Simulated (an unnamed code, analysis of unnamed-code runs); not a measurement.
# Charge state +1 of V_O (site 2) in TiAl2O5 (Cmcm), part 2 of 2

Wanted: the geometry of V_O (site 2) at charge +1 in TiAl2O5 (Cmcm), and the states that it brings. We take a cell of 96 host atoms with 1 O taken out.

unnamed code; plane-wave PAW DFT, PBEsol; relaxation and single points of a defect supercell at fixed charge in a uniform background.

So far: Set-up; Relaxation, PBEsol.

### 3. Single point

Level of this step: plane-wave PAW DFT, PBEsol; single point of a charged defect supercell on the structure relaxed with PBEsol (unnamed code).

This run also reports how far each state near the gap is spread, and the spin density at the nuclei.

qp1_M1.point/input.yaml reads:

```yaml
crystal:
  checkpoint: "../qp1_M1.relax_smeared.run"
  host: checkpoint
total_charge: 1
basis:
  ecutwfc: 420
  xc_grid: 2
hamiltonian:
  xc: pbesol
kpoints:
  mp_grid: { grid: [1, 1, 1] }
magnetization:
  spin_polarized: true
  initial_magnetization: 1
  spin_locking: { lock_magnetization: hard }
scf:
  occupations: { method: fermi_dirac, width: 0.01 }
  max_iter: 80
output:
  forces: true
  eigenvalues: true
  charged_corrections:
    epsilon: [4.04, 4.01, 4.42]
    static_epsilon: [10.47, 9.5, 23.16]
    defect_position: [0.395883, 0.687649, 0.433257]
  eigenstates: { localisation: true }
  populations: true
  efg: {}
checkpoint:
  read: "../qp1_M1.relax_smeared.run"
  write: "../qp1_M1.point.run"
  compress: false
  write_wavefunctions: false
  write_every: 100000
```

Started as:

```console
dft run input.yaml --threads 4 --pin off --max-ram 7536MiB --backend cpu --events-out ev --progress --plain --runs-dir out
```

Numbers of over 12 decimals in the logs are rounded to 6 here.

The program printed:

```text
[...]
crystal.checkpoint: the structure is that of <dir>, a `relax` run, at its step 6: its result, under pbesol at a charge of 1 e; 95 atoms read, 0 with a starting moment; crystal.structure_sha256 for this input is
[...]
Crystal: 95 atoms, lattice volume = 975.729 Å³
Basis set: ecut = 420 eV, 19047 PW (Γ), exchange–correlation on 150×144×144 points (8 copies of the dense FFT grid, shifted against one another)
Bands: 380, of which v1, the nominal top of the filled ones, is band 285 counted from 1 (284 counted from 0)
Symmetry: 1 space group operations
[...]
k-points: 1
[...]
Stability of the state it starts from, as read at its close in the collinear treatment: not read negative (Ritz values of 1 − χ₀K, real part plus size of imaginary part, from 1.1 to 1.2, by its mixing steps under no symmetry); [...]
Starting moments: Σ|m| = 1 μB on 95 of 95 sites; this step starts from the density that it was given
[...]
SCF iter   1: F=—  HF=-75514.208935 eV  |F-HF|=—  |Δ(HF+E_count)|=         —  Δρ=5.17e-7 (↑4.90e-7 ↓5.17e-7)  dr2=1.04e-8  dr2_m=1.82e-10  M=1.000 μB ∫|m|=1.060 μB  β_m=0.30  ethr=5.73e-12  ⟨swp⟩=4.5  Hψ=1901  notcnv=0
[...]
SCF iter   2: F=-75514.208935 eV  HF=-75514.208935 eV  |F-HF|=1.82e-9  |Δ(HF+E_count)|=  8.73e-11  Δρ=2.50e-7 (↑2.50e-7 ↓2.30e-7)  dr2=1.97e-9  dr2_m=1.58e-10  M=1.000 μB ∫|m|=1.060 μB  ethr=1.82e-12  ⟨swp⟩=2.0  Hψ=1333  notcnv=0
SCF 1 converged in 2 iterations: F = -75514.208935 eV  dr2 = 1.97e-9
[...]
SCF converged after 2 iterations
[...]
Magnetization: 1.0000 μB (285.0000 up, 284.0000 down)
Absolute magnetization: 1.0621 μB (∫|ρ↑−ρ↓|, with the PAW one-centre terms)
[...]
Per-site moments (μB) at R_I (Å): [(0.011941, 0.756935), (0.00214944, 0.755006), (-1.5699332346255144e-6, 0.759689), [... 92 left out ...]
Free energy (F): -75514.208935 eV
[...]
Internal energy: -75514.208935 eV  (E = F + TS)
E sigma→0 (E₀):  -75514.208935 eV
Fermi energy:    9.530211 (↑ 9.530780, ↓ 8.265244) eV
[...]
--- Forces (eV/Å), atoms counted from 1 ---
  atom   1  Ti     0.00124220     0.00209924    -0.00123803
  atom   2  Ti    -0.00059424    -0.00013394    -0.00041043
  [... 19 atoms left out ...]
  atom  22  Al    -0.00202719    -0.00102010     0.00056891
  [... 2 atoms left out ...]
  atom  25  O     -0.00095034    -0.00065293     0.00049777
  [... 3 atoms left out ...]
  atom  29  O      0.00117812     0.00100437     0.00003657
  [... 19 atoms left out ...]
  atom  49  Ti     0.00434880     0.00059220    -0.00277863
  [... 3 atoms left out ...]
  atom  53  Al    -0.00057920    -0.00142020    -0.00186078
  atom  54  Al    -0.00406026     0.00056118    -0.00035629
  [... 2 atoms left out ...]
  atom  57  O      0.00169439     0.00066139     0.00078865
  [... 2 atoms left out ...]
  atom  60  O      0.00495225     0.00202202     0.00179547
  [... 1 atom left out ...]
  atom  62  O     -0.00243899    -0.00418353     0.00390602
  atom  63  O      0.00162095     0.00098607    -0.00057932
  [... 32 atoms left out ...]
  max |Σ_I F_I| component: 2.58e-5 eV/Å
--- PAW observables at the nuclei: V_zz in 10²¹ V/m², potentials from the cell's mean, atoms counted from 1 ---
  [... 42 lines on atoms farther from the defect left out ...]
  atom  22  Al V_zz =    -1.938559   η = 0.9449   by run symmetry: allowed
            electrostatic potential = -1229.643497 V   contact ρ = 10037.694527 e/Å³   contact ρ_s (e/Å³): all electrons +0.569102, valence +0.580003
  [... 4 lines on atoms farther from the defect left out ...]
  atom  25  O  V_zz =    +3.182037   η = 0.8961   by run symmetry: allowed
[...]
atom  29  O  V_zz =    -3.086916   η = 0.7031   by run symmetry: allowed
[...]
atom  49  Ti V_zz =    -3.595745   η = 0.2936   by run symmetry: allowed
[...]
atom  53  Al V_zz =    +1.532320   η = 0.9272   by run symmetry: allowed
[...]
atom  54  Al V_zz =    -1.893132   η = 0.9309   by run symmetry: allowed
[...]
atom  57  O  V_zz =    +3.211176   η = 0.9017   by run symmetry: allowed
[...]
atom  60  O  V_zz =    -3.088075   η = 0.6843   by run symmetry: allowed
[...]
atom  62  O  V_zz =    +2.230054   η = 0.6856   by run symmetry: allowed
[...]
atom  63  O  V_zz =    +0.834647   η = 0.7573   by run symmetry: allowed
[...]
F Makov-Payne    = n/a  (the rows are of the electrons' constant alone; dft place-levels tells what screens the charge)
[...]
--- Band table (eV) ---
[...]
--- Löwdin populations: 95 sites ---
  site symbol       q [e]    m [muB]
     0     Ti     10.5599     0.0191
     1     Ti     10.5599     0.0037
  [... 19 atoms left out ...]
    21     Al      1.8619     0.1634
  [... 2 atoms left out ...]
    24      O      6.7828     0.0246
  [... 3 atoms left out ...]
    28      O      6.6633     0.0113
  [... 19 atoms left out ...]
    48     Ti     10.6324     0.1849
  [... 3 atoms left out ...]
    52     Al      1.7894     0.0546
    53     Al      1.8695     0.1728
  [... 2 atoms left out ...]
    56      O      6.7829     0.0254
  [... 2 atoms left out ...]
    59      O      6.6623     0.0126
  [... 1 atom left out ...]
    61      O      6.6653     0.0184
    62      O      6.6679     0.0001
  [... 32 atoms left out ...]
  spilling = 0.006256 (of n_electrons = 569.000000)
```

Run time: 25 s. Hardware: 4 threads of Intel Xeon Platinum 8488C (Sapphire Rapids), shared host; peak memory 2.2 GiB.

States next to the filling edge at the first k-point, on the run's own zero (eigenstates.tsv). The participation number counts the atoms that a state is spread over, of 95; bands count from 0.

```tsv
spin	band	energy (eV)	occupation	participation	largest share on	share
down	278	6.388	1.00	34.1	O70	0.06
down	279	6.397	1.00	33.9	O7	0.07
down	280	6.428	1.00	46.4	O79	0.04
down	281	6.456	1.00	45.8	O44	0.04
down	282	6.479	1.00	42.5	O78	0.04
down	283	6.725	1.00	51.1	O74	0.03
down	284	9.806	0.00	18.1	Ti81	0.09
down	285	9.966	0.00	16.6	Ti49	0.14
down	286	10.021	0.00	14.8	Ti81	0.13
down	287	10.060	0.00	10.1	Ti34	0.19
down	288	10.073	0.00	11.8	Ti17	0.15
up	279	6.395	1.00	32.1	O7	0.07
up	280	6.424	1.00	46.4	O79	0.04
up	281	6.454	1.00	46.2	O44	0.04
up	282	6.477	1.00	42.5	O78	0.04
up	283	6.722	1.00	50.7	O74	0.03
up	284	9.277	1.00	13.3	Ti49	0.16
up	285	9.785	0.00	18.4	Ti81	0.08
up	286	9.991	0.00	12.0	Ti17	0.14
up	287	10.040	0.00	9.5	Ti1	0.20
up	288	10.053	0.00	9.0	Ti34	0.21
up	289	10.101	0.00	10.3	Ti18	0.19
```

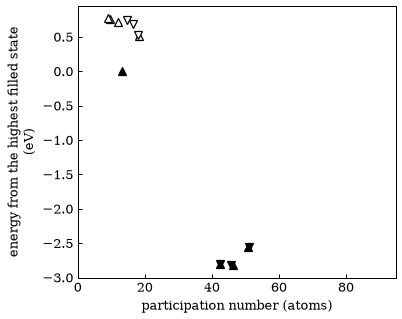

States next to the filling edge at the first k-point: energy against spread. Filled marks are occupied, open marks empty; triangles up and down are the spins.

Under PBEsol at the zone centre alone, the highest filled state is spin up, spread over 13 of 95 atoms, and the lowest empty one, 0.51 eV above it, is spin up, spread over 18 of 95 atoms.

Löwdin populations of the atoms near the centre, and their excess over far atoms of the same element, which can also hold differences between inequivalent host sites (the log counts sites from 0):

```tsv
atom	distance from the centre (Å)	electrons	excess
Al54	1.96	1.870	0.097
Al22	1.97	1.862	0.090
Al53	2.16	1.789	0.017
Ti49	2.19	10.632	0.071
O25	2.36	6.783	0.072
O57	2.37	6.783	0.072
O29	2.46	6.663	-0.047
O60	2.46	6.662	-0.048
```

The largest moments in the atoms' spheres: Ti49 0.08, Ti50 0.02, O57 0.02, Ti18 0.02, O25 0.02, Ti80 0.02 μB.

Contact couplings A = (2/3) μ0 ge μB gN μN ρs / (2S h), for each element's most abundant magnetic isotope:

```tsv
atom	isotope	distance from the centre (Å)	contact spin density (e/Å³)	A (MHz)
Al54	27Al	1.96	0.646	111.5
Al22	27Al	1.97	0.569	98.3
O25	17O	2.36	0.342	-30.7
O57	17O	2.37	0.333	-29.9
O60	17O	2.46	0.274	-24.6
O29	17O	2.46	0.260	-23.4
O58	17O	3.97	0.225	-20.2
Al36	27Al	5.62	0.112	19.4
Al38	27Al	4.25	0.0850	14.7
O47	17O	2.84	0.134	-12.1
```

From the caveats of place-levels on the PBEsol run of this state at the zone centre alone, each cut to its opening words:

- charge +1 (1 μB): it parts from the run at its places by a charge that spreads by about 2 Å along one vector (1.7 Å or more is wide), by the spins about the atoms, where the [...]
- charge +1 (1 μB): its only k-point is the zone centre, where a defect's energies can be off by tenths of an eV or more
- charge +1 (1 μB): flagged: stability check not made

### 4. Summary of results

- charge: +1
- total moment: 1.00 μB, locked in the input
- energy gained in the first finished relaxation of this state as set up: 1.76 eV, from the randomly displaced start
- largest displacement from the ideal sites: 0.16 Å
- atoms nearest to the centre: Al 1.96, Al 1.97, Al 2.16, Ti 2.19, O 2.36, O 2.37 Å
- correction by place-levels, image charge and alignment (PBEsol): 0.05 eV
- highest filled state at the first k-point: spin up, spread over 13 of 95 atoms
- lowest empty state at the first k-point: 0.51 eV above it, spin up, spread over 18 of 95 atoms
- largest contact hyperfine coupling: 112 MHz (27Al, Al54)

What this shows: At charge +1 the cell relaxes by 1.76 eV from its start (a figure that depends in part on that start) in its first finished relaxation; after the last one (PBEsol) atoms stand up to 0.16 Å from the ideal sites; at the first k-point the highest filled state is spread over 13 of 95 atoms and the lowest empty one lies 0.51 eV above it. place-levels (PBEsol) holds charge +1 at 1 μB, and puts (+1/0) at 2.74 eV above the valence top, with a gap of 3.02 eV. The energy fell by 1.764 eV from the randomly displaced start; against the sites as typed, Al53 ends farthest off, by 0.16 Å, once the mean shift is taken out. Against a neutral run at the same places, place-levels reads the difference in charge as wide (1.98 Å where it is widest against the cell, wide from 1.67 Å); the carrier so read can be that of either run. What this leaves open: sampling at the zone centre alone can move energies of charged and open-shell states by tenths of an eV or more in cells of this size; PBEsol makes the gap too small and tends to spread out bound carriers.

[Logs are printed without paths, hosts, clocks, repeated set-up lines and the standing remarks that a program may print on its own settings, such as how far it seeks lower states.]

[Hosts, paths, dates, database ids (printed as entryN), source tags and the programs' standing remarks are cut or masked in the printed files.]

[A defect's name tells the site on which it was built; relaxed atoms can leave that site.]

[For some hosts the program warned that the k-mesh of the response run may be too coarse for force constants and the static dielectric constant; such warnings are not shown here.]
